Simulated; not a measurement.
**Band gap of Sb (honeycomb monolayer) from density functionals to GW**

Aim: the gap of Sb (honeycomb monolayer) at several levels of theory on one structure, with the time that each takes.

Calculated with an electronic-structure code; density functionals, hybrids and G0W0, plane waves, PAW.

**What was measured.**

- Gap 2.21 eV: optical gap from PL emission peak; photoluminescence, 355 nm excitation; monolayer (antimonene on antimony oxide after hydrogen reduction) (“Ultrathin high-κ antimony oxide single crystals”, 2020, pmc:7237679).

This is a report of a sequence of runs, with most program output left out.

### 1. Set-up

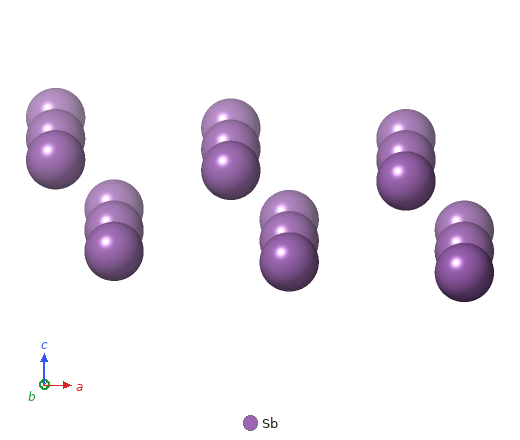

The starting structure, seen nearly edge on (antimony purple). 3×3×1 cells are drawn.

The cell holds 2 atoms: 2 Sb. Its edges and angles: a = 4.081 Å, b = 4.081 Å, c = 26.500 Å, α = 90.0°, β = 90.0°, γ = 120.0°. Vacuum lies along c.

The structure was relaxed with PBE-D3(BJ). The runs that relaxed it are not among those shown. Spin-orbit coupling is left out unless a step names it. The Coulomb interaction is cut off across the vacuum.

### 2. PBE on the 6×6×1 mesh

The cheap functional maps the bands first; the places of the edges decide which points the dearer methods must see.

This step: DFT, PBE, plane waves, PAW; PAW set soft_1.

Input file input.yaml:

```yaml
crystal:
  lattice:
    - [4.0806411415, 0.0, 0.0]
    - [-2.0403205707, 3.5339388922, 0.0]
    - [0.0, 0.0, 26.5]
  atoms:
    - { symbol: Sb, position: [0.3333333333, 0.6666666667, 0.5309915314] }
    - { symbol: Sb, position: [0.6666666667, 0.3333333333, 0.4690084686] }
  periodic: [true, true, false]
kpoints:
  mp_grid: { grid: [6, 6, 1] }
  band_path:
    path:
      - [0, 0, 0]
      - [0.5, 0, 0]
      - [0.3333333333333, 0.3333333333333, 0]
      - [0, 0, 0]
    npoints: 10
hamiltonian:
  xc: pbe
  pseudopotentials: { kind: paw, paw: { folder: soft_1 } }
scf:
  occupations: { method: fermi_dirac, width: 0.02 }
  n_extra_bands: 4
output:
  eigenvalues: true
  write_density: true
  write_potential: true
  elf: true
  volumetric_format: npy
```

Started as:

```sh
dft run input.yaml --threads 4 --pin off --max-ram 17510MiB --backend cpu --events-out ev --progress --plain --runs-dir out
```

The job ended after 2.2 s (4 threads of Arm Neoverse V1, shared host; peak memory 0.54 GiB).

Numbers from this step:

* filled bands: 15
* gap: 1.207 eV
* valence top at: Γ
* conduction bottom at: k = (0.300, 0.000, 0.000)
* least direct gap: 1.650 eV
* cell height: 26.50 Å
* thickness between outer atoms: 1.643 Å
* ionisation potential (top face): 4.732 eV
* electron affinity (top face): 3.525 eV

The gap is indirect, with the least direct gap 0.44 eV higher.

### 3. PBE+SOC on the 6×6×1 mesh

The many-body steps leave out spin-orbit coupling, so its effect is taken from a two-component run, with twice the bands.

This step: DFT, PBE with spin-orbit coupling, plane waves, PAW; PAW set soft_1.

input.yaml, the sections that differ from step 2:

```yaml
kpoints:
  mp_grid: { grid: [6, 6, 1] }
  band_path:
    path:
      - [0.0, 0.0, 0.0]
      - [0.5, 0.0, 0.0]
      - [0.3333333333, 0.3333333333, 0.0]
      - [0.3, 0.0, 0.0]
    npoints: 1
hamiltonian:
  xc: pbe
  pseudopotentials: { kind: paw_fr, paw: { folder: soft_1 } }
scf:
  occupations: { method: fermi_dirac, width: 0.02 }
  n_extra_bands: 8
magnetization:
  noncollinear: true
  spin_orbit: true
# crystal, output: as in step 2
```

Elapsed: 8.8 s, on 4 threads; peak memory 1.3 GiB; 33 s of CPU time.

Numbers from this step:

- gap: 0.9325 eV
- valence top at: Γ
- conduction bottom at: k = (0.300, 0.000, 0.000)
- least direct gap: 1.313 eV
- cell height: 26.50 Å
- thickness between outer atoms: 1.643 Å
- ionisation potential (top face): 4.458 eV
- electron affinity (top face): 3.526 eV

The gap stands −0.27 eV against PBE.

### 4. HSE06 on the 3×3×1 mesh

The screened hybrid is the usual rung above semilocal functionals: a quarter of exact exchange, cut off beyond a few ångström.

This step: DFT, HSE06, plane waves, PAW; PAW set soft_1.

Input file input.yaml:

```yaml
crystal:
  lattice:
    - [4.0806411415, 0.0, 0.0]
    - [-2.0403205707, 3.5339388922, 0.0]
    - [0.0, 0.0, 26.5]
  atoms:
    - { symbol: Sb, position: [0.3333333333, 0.6666666667, 0.5309915314] }
    - { symbol: Sb, position: [0.6666666667, 0.3333333333, 0.4690084686] }
  periodic: [true, true, false]
kpoints:
  mp_grid: { grid: [3, 3, 1] }
  band_path:
    path:
      - [0.0, 0.0, 0.0]
      - [0.5, 0.0, 0.0]
      - [0.3333333333, 0.3333333333, 0.0]
      - [0.3, 0.0, 0.0]
    npoints: 1
hamiltonian:
  xc: hse06
  pseudopotentials: { kind: paw, paw: { folder: soft_1 } }
scf:
  occupations: { method: fixed }
  n_extra_bands: 4
output:
  eigenvalues: true
```

The job ended after 20 s (4 threads; peak memory 0.83 GiB).

Numbers from this step:

```
gap                             : 1.790 eV
valence top at                  : Γ
conduction bottom at            : k = (0.300, 0.000, 0.000)
least direct gap                : 2.397 eV
ionisation potential (top face) : 4.990 eV
electron affinity (top face)    : 3.200 eV
```

The gap stands +0.58 eV against PBE.

### 5. G0W0@PBE, 3×3×1 mesh, 454 empty bands, screening to 65 eV, PAW set soft_1 files

Now the one-shot GW correction: screening in the RPA, then the self-energy of the levels asked for. This step takes PAW set soft_1 files.

This step: G0W0 on PBE, plane waves, PAW; PAW set soft_1.

Input file input.yaml:

```yaml
crystal:
  lattice:
    - [4.0806411415, 0.0, 0.0]
    - [-2.0403205707, 3.5339388922, 0.0]
    - [0.0, 0.0, 26.5]
  atoms:
    - { symbol: Sb, position: [0.3333333333, 0.6666666667, 0.5309915314] }
    - { symbol: Sb, position: [0.6666666667, 0.3333333333, 0.4690084686] }
  periodic: [true, true, false]
kpoints:
  mp_grid: { grid: [3, 3, 1] }
hamiltonian:
  xc: pbe
  pseudopotentials: { kind: paw, paw: { folder: soft_1 } }
scf:
  occupations: { method: fixed }
  convergence: { dr2_threshold: 1.0e-10 }
gw:
  n_empty_bands: 454
  ecut_chi: 65.0
  qp_bands: [v2, c2]
  qp_kpoints: band_edges
  screening: { model: contour_deformation }
```

Run time: 29 s. Hardware: 4 threads; peak memory 2.1 GiB.

This step gave:

- bands summed: 469
- plane waves in the screening matrix: 461
- G0W0 gap on the mesh: 1.586 eV
- k of the valence top: 0, 0, 0
- k of the conduction bottom: 0, 0.3333, 0
- starting gap on the mesh: 1.193 eV
- least direct G0W0 gap on the computed points: 2.219 eV

The gap on the mesh goes from 1.19 eV to 1.59 eV, a correction of +0.39 eV. Between the two edge states, bare exchange in place of the xc potential would open the gap by 5.01 eV, and correlation takes back 4.62 eV.

### 6. Gap and cost by level

Times are wall times on 4 threads of Arm Neoverse V1, shared host, good to a factor of about two. G0W0 rows are gaps on the mesh, lowered by the amount that the mesh misses the start's edges, a rough step that assumes the same correction there, and left as they are where G0W0 moved an edge. Each GW time includes its own self-consistent start, and the row with a band path holds that path's cost.

| level | mesh | empty bands, cutoff | gap (eV) | least direct gap (eV) | time |
| --- | --- | --- | --- | --- | --- |
| PBE | 6×6×1 | - | 1.21 | 1.65 | 2.2 s |
| PBE+SOC | 6×6×1 | - | 0.93 | 1.31 | 8.8 s |
| HSE06 | 3×3×1 | - | 1.79 | 2.40 | 20 s |
| G0W0@PBE | 3×3×1 | 454, 65 eV | 1.59 | - | 29 s |

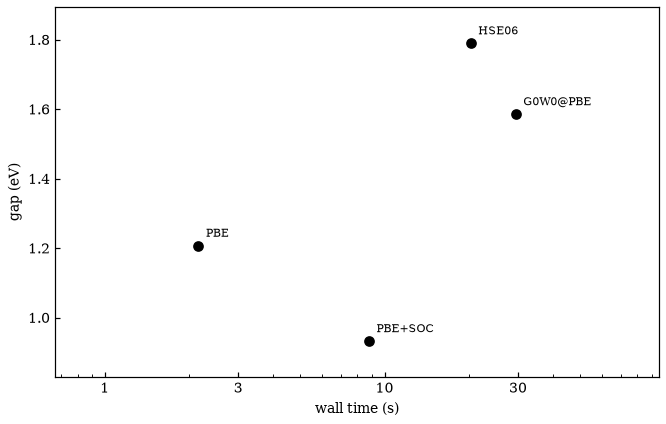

Gap against wall time for each level.

### 7. What came out

```yaml
pbe: 1.21 eV
pbe_soc: 0.93 eV
hse06: 1.79 eV
g0w0_pbe: 1.59 eV (469 bands)
how_g0w0_is_read: gap on the mesh, lowered by the amount that the mesh misses the start's edges, a rough step that assumes the same correction there
known_limits: not at the basis limit; coarse mesh for a sheet; no spin-orbit coupling
```

**Reading.** The lowest rung within 0.25 eV of G0W0@PBE is HSE06 (1.79 eV). Of the functionals, HSE06 lies nearest G0W0@PBE (+0.20 eV). Spin-orbit coupling changes the PBE gap by −0.27 eV; only rows marked SOC hold it. Against experiment, by G0W0@PBE: the direct gap of 2.22 eV lies +0.01 eV from the measured 2.21 eV (exciton, 2020). An exciton line or allowed optical edge lies below the quasiparticle gap by the binding energy; a forbidden edge can push the onset above it. The computed sheet is free-standing; a substrate or cover screens it further and lowers both gap and binding, while the exciton line moves little. The calculation has static nuclei and no excitons; a measured gap holds zero-point and thermal motion, which mostly lowers it. Bands and cutoff are finite, so the gap is not at the basis limit. The miss can reach some tenths of an eV and take either sign; the mesh is an error of its own. The mesh in the plane is coarse for a sheet; gap and any exciton binding can still move on denser ones.

[Paths, hosts, dates, memory and timing lines, banners, echoed tables and standing remarks are left out of the program output.]

[Logs are printed without paths, hosts, clocks, repeated set-up lines and the standing remarks that a program may print on its own settings, such as how far it seeks lower states.]

[Runs of the session that timed out or met a known fault of the program may be left out.]

[Cells called generated may have been cut or substituted from an entry of the Crystallography Open Database or the Materials Project.]

[Hosts, paths, dates, database ids (printed as entryN), source tags and the programs' standing remarks are cut or masked in the printed files.]
